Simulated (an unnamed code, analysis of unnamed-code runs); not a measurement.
**C_N in AlN (P6_3mc), charge 0**

One charge state (0) of a substitutional impurity in AlN (P6_3mc), run in a cell of 96 host atoms with 1 N taken out and 1 C put in.

Main program and level: unnamed code; plane-wave PAW DFT, LDA; relaxation and single points of a defect supercell.

## (1) Starting point

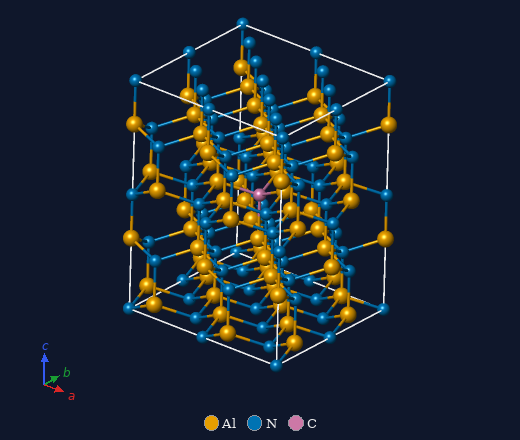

Start, viewed slightly off an axis; aluminium orange, nitrogen blue, carbon pink. Some periodic images of atoms are drawn too.

The cell holds 96 atoms: 48 Al, 47 N and 1 C. Cell: a = 10.700 Å, b = 10.700 Å, c = 9.887 Å, α = 90.0°, β = 90.0°, γ = 120.0°. It derives from AlN (space group P6_3mc). Nearest the centre at fractional (0.500, 0.667, 0.439): C82 at 0.00 Å, Al77 at 1.88 Å, Al30 at 1.88 Å, Al76 at 1.88 Å, Al73 at 1.89 Å, N80 at 3.05 Å, N33 at 3.05 Å, N92 at 3.05 Å.

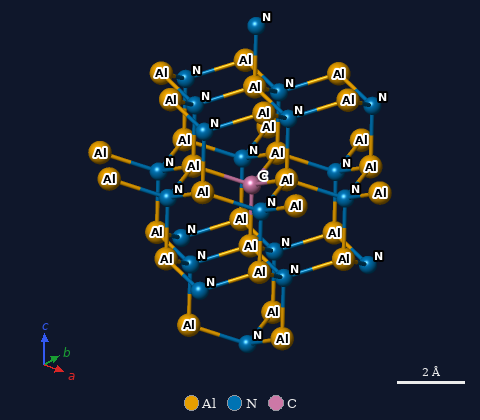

The atoms within 5 Å of the centre.

Screening for the image-charge correction: ε∞ = (4.50, 4.50, 4.73), ε0 = (8.21, 8.21, 9.77), from a response run on this crystal (DFPT, PBEsol) at that run's own cell.

The cell's shortest repeat is 9.9 Å.

Spin is on, and the cell's moment is fixed at 1 μB.

## (2) Geometry, LDA

Random displacements of about 0.05 Å break the site symmetry at the start, so that the relaxation can reach a distorted minimum if there is one. Forces are taken at the zone centre alone. The electron count is odd, so at least one spin is unpaired; this run locks the moment at 1 μB.

File q0_M1.relax_smeared/input.yaml:

```yaml
crystal:
  lattice:
    - [4.63315671, 2.67495427, 0.0]
    - [-4.63315671, 2.67495427, 0.0]
    - [0.0, 0.0, 4.94327145]
  atoms:
    - { symbol: Al, position: [0.0, 0.33333333, 0.49700755] }
    - { symbol: Al, position: [0.33333333, 0.0, 0.49700755] }
    - { symbol: Al, position: [0.66666667, 0.66666667, 0.49700755] }
    - { symbol: Al, position: [0.0, 0.66666667, 0.99700755] }
    - { symbol: Al, position: [0.33333333, 0.33333333, 0.99700755] }
    - { symbol: Al, position: [0.66666667, 0.0, 0.99700755] }
    - { symbol: "N", position: [0.0, 0.66666667, 0.37899245] }
    - { symbol: "N", position: [0.33333333, 0.33333333, 0.37899245] }
    - { symbol: "N", position: [0.66666667, 0.0, 0.37899245] }
    - { symbol: "N", position: [0.0, 0.33333333, 0.87899245] }
    - { symbol: "N", position: [0.33333333, 0.0, 0.87899245] }
    - { symbol: "N", position: [0.66666667, 0.66666667, 0.87899245] }
  supercell: [2, 2, 2]
  defects: [{ substitution: { at: 81, symbol: C } }]
basis:
  ecutwfc: 420
  xc_grid: 2
hamiltonian:
  xc: lda
kpoints:
  mp_grid: { grid: [1, 1, 1] }
magnetization:
  spin_polarized: true
  initial_magnetization: 1
  spin_locking: { lock_magnetization: hard }
scf:
  occupations: { method: fermi_dirac, width: 0.01 }
  max_iter: 60
output:
  forces: true
  charged_corrections: { epsilon: [4.5, 4.5, 4.73], static_epsilon: [8.21, 8.21, 9.77] }
relax:
  f_tol: 0.01
  max_steps: 80
  random_displacement: { amplitude: 0.05, seed: 7 }
checkpoint:
  write: "../q0_M1.relax_smeared.run"
  compress: false
  write_wavefunctions: true
  write_every: 100000
```

The run is started by

```
> dft run input.yaml --threads 4 --pin off --max-ram 7536MiB --backend cpu --events-out ev --progress --plain --runs-dir out
```

Numbers of over 12 decimals in the logs are rounded to 6 here.

Log:

```text
[... repeated set-up lines and file paths are left out, and long positions are rounded to six places ...]
Engine: dft, x86_64-unknown-linux-gnu
Pseudopotentials: kind: paw
Pseudopotential: Al, paw, valence charge 3, recommended cutoff 420 eV (normal), Al.paw
Pseudopotential: N, paw, valence charge 5, recommended cutoff 420 eV (normal), N.paw
Pseudopotential: C, paw, valence charge 4, recommended cutoff 420 eV (normal), C.paw
Functional definition: SPW92
  exchange = slater_x
  correlation = pw_c
Crystal: 96 atoms, lattice volume = 980.230 Å³
Basis set: ecut = 420 eV, 19239 PW (Γ), exchange–correlation on 144×144×144 points (8 copies of the dense FFT grid, shifted against one another)
Bands: 288, of which v1, the nominal top of the filled ones, is band 192 counted from 1 (191 counted from 0)
Symmetry: 1 space group operations
k-points: 1
Non-local potential: Al, projectors of the file, l = 0: 2, l = 1: 2, l = 2: 1
Non-local potential: N, projectors of the file, l = 0: 2, l = 1: 2, l = 2: 1
Non-local potential: C, projectors of the file, l = 0: 2, l = 1: 2, l = 2: 1
PAW form: soft (Blöchl's): semilocal exchange-correlation on the pseudo side does not see the compensation charge
PAW frozen core: Al, regenerated for the run's functional, and the local potential with it (the file was generated under x = pbe(κ = 0.804, μ = 0.219515), c = pbe(β = 0.066725))
PAW frozen core: N, regenerated for the run's functional, and the local potential with it (the file was generated under x = pbe(κ = 0.804, μ = 0.219515), c = pbe(β = 0.066725))
PAW frozen core: C, regenerated for the run's functional, and the local potential with it (the file was generated under x = pbe(κ = 0.804, μ = 0.219515), c = pbe(β = 0.066725))
PAW one-centre angular grid: Al, 110 points (default); XC on 64 Gauss nodes
PAW one-centre angular grid: N, 110 points (default); XC on 64 Gauss nodes
PAW one-centre angular grid: C, 110 points (default); XC on 64 Gauss nodes
Initial density: superposition of atomic densities (chi_scale 0.1, normalization cell, long waves kept (reshape's long-wave potential 0.21 eV rms))
Starting moments: Σ|m| = 1 μB on 96 of 96 sites
Initial wavefunctions: pseudopotential atomic-orbital guess
Functional: x = slater, c = lda
SCF iter   1: F=—  HF=-42649.824183 eV  |F-HF|=—  |Δ(HF+E_count)|=         —  Δρ=6.98e-2 (↑6.98e-2 ↓6.88e-2)  dr2=2.37e2  dr2_m=3.60e-2  M=1.000 μB ∫|m|=1.008 μB  β_m=0.30  ethr=3.10e-3  ⟨swp⟩=6.0  Hψ=2512  notcnv=0  defer=30
preconditioner: auto → Resta (q_TF=auto, 2.333 Å⁻¹)  ε∞=3.7  [insulator: Δε(μ)=0.149 eV  Ē_g=14.237 eV  σ=0.010 eV  W_gap=1.00  n_scr=198 (ndim 8)  ℏωp=23.2 eV  f_vac=0.000  D(μ)=0.12/eV (n_scr^D=0)  ε∞_Penn≈3.7]
spin=Collinear: Resta preconditioning applied to the charge; magnetization (m = ρ↑ − ρ↓) channel mixes plain (no charge-response kernel on spin).
SCF iter   2: F=—  HF=-42592.118245 eV  |F-HF|=—  |Δ(HF+E_count)|=    5.77e1  Δρ=3.35e-2 (↑3.35e-2 ↓3.28e-2)  dr2=5.68e1  dr2_m=1.68e-2  M=1.000 μB ∫|m|=1.025 μB  β_m=0.43  ethr=3.10e-3  ⟨swp⟩=3.0  Hψ=1466  notcnv=0  defer=174
SCF iter   3: F=—  HF=-42574.998973 eV  |F-HF|=—  |Δ(HF+E_count)|=    1.71e1  Δρ=1.52e-2 (↑1.34e-2 ↓1.52e-2)  dr2=4.83e0  dr2_m=1.34e-1  M=1.000 μB ∫|m|=1.092 μB  β_m=0.63  ethr=3.10e-3  ⟨swp⟩=4.0  Hψ=835  notcnv=0  defer=174
SCF iter   4: F=—  HF=-42573.914401 eV  |F-HF|=—  |Δ(HF+E_count)|=    1.08e0  Δρ=8.02e-3 (↑5.68e-3 ↓8.02e-3)  dr2=2.15e0  dr2_m=4.67e-2  M=1.000 μB ∫|m|=1.055 μB  β_m=0.60  ethr=1.26e-3  ⟨swp⟩=2.0  Hψ=972  notcnv=0  defer=174
SCF iter   5: F=—  HF=-42573.600328 eV  |F-HF|=—  |Δ(HF+E_count)|=   3.14e-1  Δρ=1.50e-3 (↑1.13e-3 ↓1.50e-3)  dr2=5.10e-2  dr2_m=2.87e-3  M=1.000 μB ∫|m|=1.058 μB  β_m=0.62  ethr=5.62e-4  ⟨swp⟩=2.0  Hψ=954  notcnv=0  defer=174
SCF iter   6: F=—  HF=-42573.597019 eV  |F-HF|=—  |Δ(HF+E_count)|=   3.31e-3  Δρ=8.48e-4 (↑5.27e-4 ↓8.48e-4)  dr2=1.16e-2  dr2_m=1.22e-3  M=1.000 μB ∫|m|=1.056 μB  β_m=0.66  ethr=1.33e-5  ⟨swp⟩=2.0  Hψ=744  notcnv=0  defer=174
SCF iter   7: F=—  HF=-42573.597168 eV  |F-HF|=—  |Δ(HF+E_count)|=   1.49e-4  Δρ=3.87e-4 (↑1.98e-4 ↓3.87e-4)  dr2=2.51e-3  dr2_m=2.45e-4  M=1.000 μB ∫|m|=1.057 μB  β_m=0.62  ethr=3.02e-6  ⟨swp⟩=2.0  Hψ=720  notcnv=0  defer=174
SCF iter   8: F=—  HF=-42573.597116 eV  |F-HF|=—  |Δ(HF+E_count)|=   5.19e-5  Δρ=1.74e-4 (↑7.48e-5 ↓1.74e-4)  dr2=4.63e-4  dr2_m=5.09e-5  M=1.000 μB ∫|m|=1.057 μB  β_m=0.62  ethr=6.55e-7  ⟨swp⟩=2.0  Hψ=698  notcnv=0  defer=174
SCF iter   9: F=—  HF=-42573.598046 eV  |F-HF|=—  |Δ(HF+E_count)|=   9.30e-4  Δρ=8.07e-5 (↑3.43e-5 ↓8.07e-5)  dr2=1.02e-4  dr2_m=1.10e-5  M=1.000 μB ∫|m|=1.057 μB  β_m=0.58  ethr=1.21e-7  ⟨swp⟩=2.0  Hψ=697  notcnv=0  defer=174
SCF iter  10: F=—  HF=-42573.598045 eV  |F-HF|=—  |Δ(HF+E_count)|=   1.71e-6  Δρ=3.40e-5 (↑1.43e-5 ↓3.40e-5)  dr2=1.76e-5  dr2_m=2.05e-6  M=1.000 μB ∫|m|=1.057 μB  β_m=0.57  ethr=2.66e-8  ⟨swp⟩=2.5  Hψ=732  notcnv=0  defer=174
SCF iter  11: F=—  HF=-42573.598044 eV  |F-HF|=—  |Δ(HF+E_count)|=   9.16e-7  Δρ=8.59e-6 (↑4.99e-6 ↓8.59e-6)  dr2=1.35e-6  dr2_m=9.99e-8  M=1.000 μB ∫|m|=1.057 μB  β_m=0.65  ethr=6.53e-10  ⟨swp⟩=2.0  Hψ=1534  notcnv=0
SCF iter  12: F=-42573.598043 eV  HF=-42573.598043 eV  |F-HF|=7.02e-8  |Δ(HF+E_count)|=   1.49e-7  Δρ=2.57e-6 (↑1.84e-6 ↓2.57e-6)  dr2=1.39e-7  dr2_m=9.10e-9  M=1.000 μB ∫|m|=1.057 μB  ethr=3.54e-10  ⟨swp⟩=2.5  Hψ=970  notcnv=0
SCF 1 converged in 12 iterations: F = -42573.598043 eV  dr2 = 1.39e-7
  greatest PAW one-centre occupation: 0.786 electrons in one spin orbital (limit 2), on the N atom at site 56 (counted from 0), in its partial waves of l = 0
relax step   1: F+E_penalty+E_count = -42573.59804340 eV  Δ(F+E_penalty+E_count) = +0.000e0 eV  max|allowed force component| = 2.592e0 eV/Å  Δτ_max = 0.0000 Å  (12 SCF iters, dr2 threshold 2.50e-6 eV, accepted)
[... the SCF cycles and remarks between the steps are left out from here to the last step ...]
relax step   2: F+E_penalty+E_count = -42575.69067043 eV  Δ(F+E_penalty+E_count) = -2.093e0 eV  max|allowed force component| = 1.271e0 eV/Å  Δτ_max = 0.0661 Å  (7 SCF iters, dr2 threshold 1.00e-4 eV, accepted)
relax step   3: F+E_penalty+E_count = -42576.42289382 eV  Δ(F+E_penalty+E_count) = -7.322e-1 eV  max|allowed force component| = 1.392e0 eV/Å  Δτ_max = 0.2000 Å  (7 SCF iters, dr2 threshold 1.00e-4 eV, accepted)
relax step   4: F+E_penalty+E_count = -42576.51595652 eV  Δ(F+E_penalty+E_count) = -9.306e-2 eV  max|allowed force component| = 8.567e-1 eV/Å  Δτ_max = 0.1862 Å  (8 SCF iters, dr2 threshold 1.00e-4 eV, accepted)
relax step   5: F+E_penalty+E_count = -42576.55938740 eV  Δ(F+E_penalty+E_count) = -4.343e-2 eV  max|allowed force component| = 7.102e-2 eV/Å  Δτ_max = 0.0630 Å  (5 SCF iters, dr2 threshold 1.00e-4 eV, accepted)
relax step   6: F+E_penalty+E_count = -42576.56069041 eV  Δ(F+E_penalty+E_count) = -1.303e-3 eV  max|allowed force component| = 4.185e-2 eV/Å  Δτ_max = 0.0081 Å  (7 SCF iters, dr2 threshold 3.15e-7 eV, accepted)
relax step   7: F+E_penalty+E_count = -42576.56194169 eV  Δ(F+E_penalty+E_count) = -1.251e-3 eV  max|allowed force component| = 6.159e-2 eV/Å  Δτ_max = 0.0171 Å  (9 SCF iters, dr2 threshold 1.09e-7 eV, accepted)
relax step   8: F+E_penalty+E_count = -42576.56275056 eV  Δ(F+E_penalty+E_count) = -8.089e-4 eV  max|allowed force component| = 1.490e-2 eV/Å  Δτ_max = 0.0110 Å  (7 SCF iters, dr2 threshold 1.32e-6 eV, accepted)
relax step   9: F+E_penalty+E_count = -42576.56282654 eV  Δ(F+E_penalty+E_count) = -7.598e-5 eV  max|allowed force component| = 1.900e-2 eV/Å  Δτ_max = 0.0049 Å  (7 SCF iters, accepted)
SCF iter   1: F=—  HF=-42576.561905 eV  |F-HF|=—  |Δ(HF+E_count)|=         —  Δρ=5.51e-5 (↑3.13e-5 ↓5.51e-5)  dr2=5.75e-5  dr2_m=5.06e-6  M=1.000 μB ∫|m|=1.085 μB  β_m=0.30  ethr=1.96e-7  ⟨swp⟩=4.0  Hψ=1316  notcnv=0  defer=174
SCF iter   2: F=—  HF=-42576.562881 eV  |F-HF|=—  |Δ(HF+E_count)|=   9.76e-4  Δρ=3.43e-5 (↑2.08e-5 ↓3.43e-5)  dr2=2.24e-5  dr2_m=2.14e-6  M=1.000 μB ∫|m|=1.085 μB  β_m=0.53  ethr=1.50e-8  ⟨swp⟩=2.0  Hψ=811  notcnv=0  defer=174
SCF iter   3: F=—  HF=-42576.562875 eV  |F-HF|=—  |Δ(HF+E_count)|=   5.57e-6  Δρ=9.06e-6 (↑5.04e-6 ↓9.06e-6)  dr2=1.33e-6  dr2_m=1.64e-7  M=1.000 μB ∫|m|=1.085 μB  β_m=0.55  ethr=5.85e-9  ⟨swp⟩=2.0  Hψ=691  notcnv=0  defer=174
SCF iter   4: F=—  HF=-42576.562875 eV  |F-HF|=—  |Δ(HF+E_count)|=   2.03e-7  Δρ=2.34e-6 (↑1.75e-6 ↓2.34e-6)  dr2=1.11e-7  dr2_m=8.57e-9  M=1.000 μB ∫|m|=1.085 μB  β_m=0.71  ethr=3.48e-10  ⟨swp⟩=2.0  Hψ=759  notcnv=0  defer=174
iter 5 did not close the SCF: its close was put off for a magnetic moment that had not settled (scf_convergence_deferred on its scf_iter line)
SCF iter   5: F=-42576.562875 eV  HF=-42576.562875 eV  |F-HF|=1.76e-8  |Δ(HF+E_count)|=   1.58e-8  Δρ=7.98e-7 (↑6.27e-7 ↓7.98e-7)  dr2=2.17e-8  dr2_m=5.35e-10  M=1.000 μB ∫|m|=1.085 μB  β_m=0.63  ethr=2.61e-11  ⟨swp⟩=3.0  Hψ=1286  notcnv=0
SCF iter   6: F=-42576.562875 eV  HF=-42576.562875 eV  |F-HF|=2.98e-10  |Δ(HF+E_count)|=   4.61e-9  Δρ=1.96e-7 (↑1.64e-7 ↓1.96e-7)  dr2=9.36e-10  dr2_m=5.19e-11  M=1.000 μB ∫|m|=1.085 μB  ethr=5.66e-12  ⟨swp⟩=1.0  Hψ=1344  notcnv=0
SCF 10 converged in 6 iterations: F = -42576.562875 eV  dr2 = 9.36e-10
relax step  10: F+E_penalty+E_count = -42576.56287510 eV  Δ(F+E_penalty+E_count) = -4.856e-5 eV  max|allowed force component| = 4.779e-3 eV/Å  Δτ_max = 0.0014 Å  (6 SCF iters, accepted)
NSCF: frozen V_eff on 1 k-points
the band table was solved once a step of the walk had ended and its energy, with any forces and stress, was formed, with the checks that follow a solve (2728 applications of the Hamiltonian). They found nothing against the state; [...]
SCF converged after 6 iterations
Stability checked in part: among states of this total moment the steps that led to this state did not find it unstable. No probe was made; neither looks for a lower state of another moment (fixed_total_moment; see scf.lower_state_search)
Magnetization: 1.0000 μB (192.0000 up, 191.0000 down)
Absolute magnetization: 1.0876 μB (∫|ρ↑−ρ↓|, with the PAW one-centre terms)
Spin contamination: 0.0016 ħ² per cell (⟨S²⟩ above its minimum at these occupations)
Per-site moments (μB) at R_I (Å): [(4.179315692314084e-5, 0.773756), (1.4088161477198342e-5, 0.773891), (-9.566916278743596e-5, 0.773641), [... 93 left out ...]
Free energy (F): -42576.562875 eV
Harris-Foulkes:  -42576.562875 eV  (|F-HF|=2.98e-10)
Internal energy: -42576.562875 eV  (E = F + TS)
E sigma→0 (E₀):  -42576.562875 eV
Entropy (-TS):   -0.000000 eV (-0.000 meV/atom)
Fermi energy:    7.616682 (↑ 9.433524, ↓ 7.616682) eV
--- Per-component energies (eV) ---
  E_band       = 714.104505
  E_kinetic    = 7631.014127
  E_local      = -10587.409428  (includes V_loc(G=0)·N_el)
  E_nonlocal   = 2749.488613
  E_hartree    = 3630.078552
  E_xc         = -4828.511981
  E_vxc        = -5162.061199  (∫ρ·V_xc dr)
  E_paw        = -26955.481065  (= ΣΔE_a)
  E_vpaw       = -1177.088930  (= ΣTr[D̂ρ^β])
  E_aug_tail   = 0.004289  (compensation charges beyond the density's cutoff)
  E_ewald      = -14222.245277
  E_core_change = 6.499296  (= ΣΔE_core)
  E_smearing   = -0.000000  (= −TS)
  E_closure    = -0.000000  (closes the sum)
  Σ components = -42576.562875   (vs F -42576.562875, Δ=0.00e0)
--- Forces (eV/Å), atoms counted from 1 ---
  atom   1  Al    -0.00000841    -0.00021929     0.00084860
  atom   2  Al    -0.00093766     0.00044974     0.00059368
  [... 27 atoms left out ...]
  atom  30  Al    -0.00027690    -0.00415000    -0.00177739
  [... 2 atoms left out ...]
  atom  33  N     -0.00059199    -0.00067682     0.00069054
  [... 11 atoms left out ...]
  atom  45  N     -0.00003061    -0.00038634     0.00121368
  [... 27 atoms left out ...]
  atom  73  Al    -0.00041490    -0.00439270     0.00043981
  [... 2 atoms left out ...]
  atom  76  Al    -0.00065743     0.00173098     0.00165426
  atom  77  Al    -0.00091000     0.00112673     0.00317812
  [... 1 atom left out ...]
  atom  79  N     -0.00030970    -0.00017255     0.00043896
  atom  80  N     -0.00019015     0.00004419     0.00107029
  [... 1 atom left out ...]
  atom  82  C      0.00134682     0.00362630    -0.00477910
  [... 9 atoms left out ...]
  atom  92  N      0.00110698     0.00016840     0.00108520
  [... 4 atoms left out ...]
  max |Σ_I F_I| component: 1.52e-5 eV/Å
--- Band table (eV) ---
  k-point 0 ↑: bands = ["-8.0660", "-7.1634", "-7.1381", "-7.0660", [... 280 left out ...] "17.4213", "17.4834", "17.8022", "17.9368"]
  k-point 0 ↓: bands = ["-8.0569", "-7.1486", "-7.1320", "-7.0643", [... 280 left out ...] "17.4361", "17.5011", "17.8255", "17.9510"]
--- Relaxed structure (10 steps of the walk, 10 accepted, 0 SCFs on fresh bases) ---
  F+E_penalty+E_count = -42576.56287510 eV   max|allowed force component| = 4.779e-3 eV/Å
  atoms:
    - { symbol: Al, position: [-0.000203, 0.166046, 0.248734] }
    - { symbol: Al, position: [0.166711, -0.000372, 0.248391] }
    [... 27 atoms left out ...]
    - { symbol: Al, position: [0.327247, 0.493544, 0.497935] }
    [... 2 atoms left out ...]
    - { symbol: N, position: [0.333030, 0.499274, 0.189276] }
    [... 11 atoms left out ...]
    - { symbol: N, position: [0.331623, 0.497905, 0.690921] }
    [... 27 atoms left out ...]
    - { symbol: Al, position: [0.500362, 0.666513, 0.245204] }
    [... 2 atoms left out ...]
    - { symbol: Al, position: [0.499898, 0.838962, 0.497563] }
    - { symbol: Al, position: [0.672706, 0.666193, 0.497377] }
    [... 1 atom left out ...]
    - { symbol: N, position: [0.500061, 0.833496, 0.189107] }
    - { symbol: N, position: [0.667332, 0.666304, 0.189043] }
    [... 1 atom left out ...]
    - { symbol: C, position: [0.499802, 0.666137, 0.447797] }
    [... 9 atoms left out ...]
    - { symbol: N, position: [0.668149, 0.666256, 0.690516] }
    [... 4 atoms left out ...]
```

Wall time 41 s (4 threads of AMD EPYC 9R45, shared host); peak memory 1.8 GiB.

Relaxation path:

```csv
step,energy less that of the first step (eV),largest force component (eV/Å)
1,0.0000,2.5919
2,-2.0926,1.2714
3,-2.8249,1.3922
4,-2.9179,0.8567
5,-2.9613,0.0710
6,-2.9626,0.0418
7,-2.9639,0.0616
8,-2.9647,0.0149
9,-2.9648,0.0190
10,-2.9648,0.0048
```

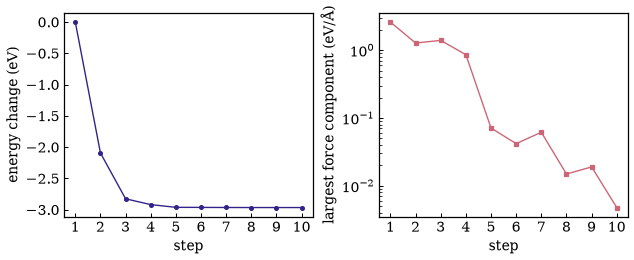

Energy and largest force along the relaxation.

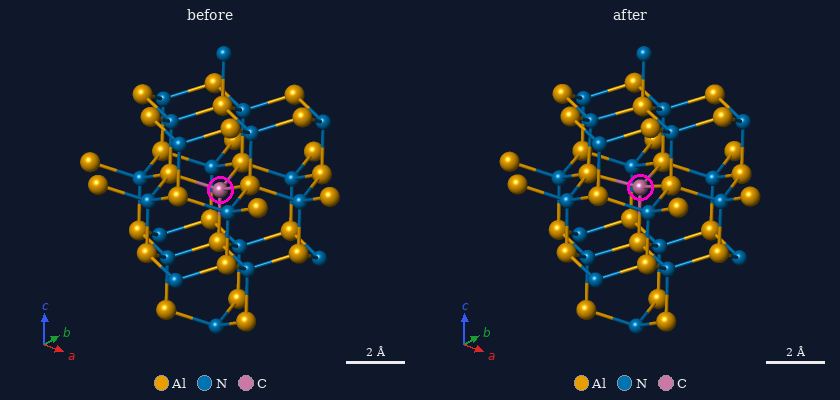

Before and after: the atoms that start within 5 Å of the centre. C82, which moves most, is ringed if it is among them.

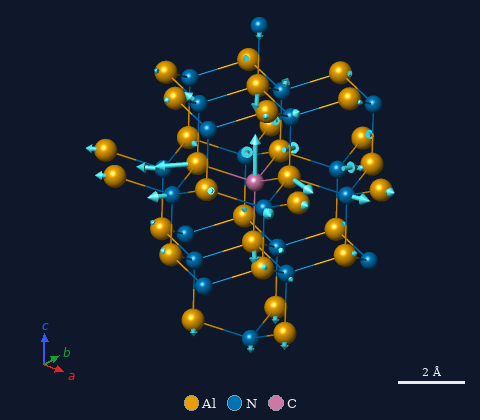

Displacements in the relaxation from the typed sites near the centre, exaggerated, the mean shift taken out; the longest in the cell stands for 0.08 Å.

The atoms that moved most (Å, from the sites as typed, ahead of the random displacement, the mean shift of all atoms taken out):

| atom | dx | dy | dz | length |
| --- | --- | --- | --- | --- |
| C82 | -0.001 | -0.002 | 0.082 | 0.082 |
| Al77 | 0.057 | 0.032 | -0.011 | 0.066 |
| Al76 | -0.057 | 0.032 | -0.009 | 0.066 |
| Al30 | 0.000 | -0.065 | -0.005 | 0.065 |
| N36 | -0.041 | 0.006 | -0.002 | 0.041 |
| N83 | 0.041 | 0.006 | -0.002 | 0.041 |
| N35 | -0.015 | -0.038 | -0.001 | 0.041 |
| N84 | 0.026 | 0.031 | -0.002 | 0.041 |

The largest force component ends at 0.0048 eV/Å, within the tolerance of 0.01 eV/Å. The energy fell by 2.96 eV, counted from the randomly displaced start.

Neighbours of C82 at the end:

```
atom  distance (Å)
Al30         1.912
Al76         1.913
Al77         1.914
Al73         2.003
Al85         2.934
 N92         3.000
 N91         3.001
 N45         3.003
```

[end of part 1 of 2]

[Logs are printed without paths, hosts, clocks, repeated set-up lines and the standing remarks that a program may print on its own settings, such as how far it seeks lower states.]

[Hosts, paths, dates, database ids (printed as entryN), source tags and the programs' standing remarks are cut or masked in the printed files.]

[A defect's name tells the site on which it was built; relaxed atoms can leave that site.]

[For some hosts the program warned that the k-mesh of the response run may be too coarse for force constants and the static dielectric constant; such warnings are not shown here.]
